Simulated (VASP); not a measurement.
# Where the states of Y lie

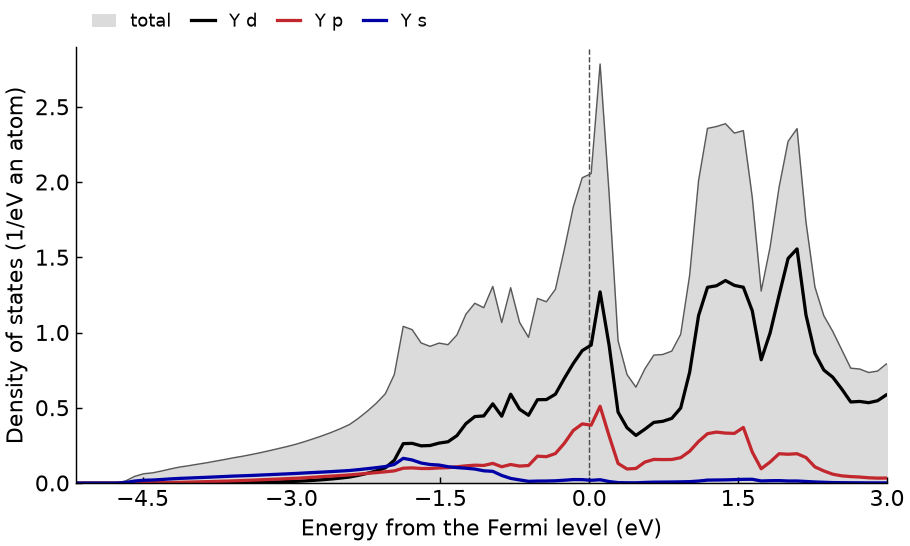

Y, hexagonal, space group P6₃/mmc (No. 194), a = 3.604 Å and c = 5.573 Å. A PBEsol calculation by VASP (11 × 11 × 6 k-points). The cell was relaxed with PBEsol. Zero is the Fermi level.

The density of states at the Fermi level is 2.0 per eV and atom. From about −4.7 eV up to zero the filled states follow one another without a break and hold 3 electrons an atom; taken together they are mainly Y d (about 35 %). The run's other 8 electrons an atom lie deeper. The curves by orbital and the shares of the total count only what lies inside spheres round the atoms; the rest lies between them.

Run time: 14 s on 2 MPI ranks of Intel Xeon 6975P-C (Granite Rapids), shared host (VASP, SCF and DOS, PBEsol, Y, 2 atoms, k-mesh 11×11×6, cutoff 400 eV).
